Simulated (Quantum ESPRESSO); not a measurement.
# CaO: infrared lines

Lime (CaO) in the cubic space group Fm3̄m, with a = 4.782 Å. The modes were computed with PBE+D3(BJ) in Quantum ESPRESSO (a plane-wave cutoff of 612 eV and 8 × 8 × 8 k-points), at the computed lattice constants. Each line is drawn with a width of 6 cm⁻¹, chosen for the plot; the lines are those of transverse modes, and the longitudinal ones of polar modes lie higher.

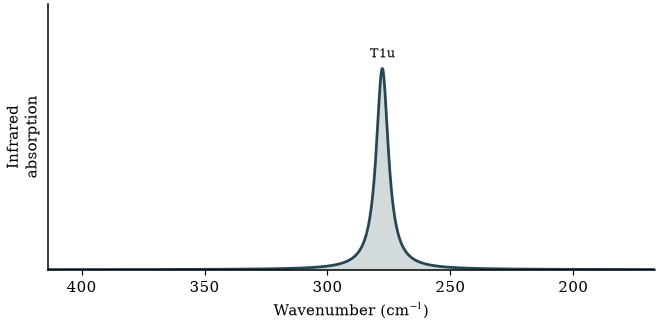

With two atoms in the primitive cell there are 3 optical modes. The two transverse ones lie at 277.7 cm⁻¹; the longitudinal one is lifted by its electric field.

Measured cost of this study's runs, whether or not they are used above (PBE+D3(BJ), CaO, 2 atoms, k-mesh 8×8×8, cutoff 45 Ry), on shared hosts:

| program | run | hardware | wall time |
| --- | --- | --- | --- |
| Quantum ESPRESSO's pw.x | SCF | 4 MPI ranks of Arm Neoverse V2 | 3.3 s |
| Quantum ESPRESSO's ph.x | phonons by linear response | 4 MPI ranks of Arm Neoverse V2 | 33 s |
| Quantum ESPRESSO's dynmat.x | zone-centre modes, IR and Raman | 1 thread of Arm Neoverse V2 | 0.45 s |

Each time is that of one step. Some steps read the files of earlier runs, which need not all be listed here.

[This study's Quantum ESPRESSO runs used version 7.5.]
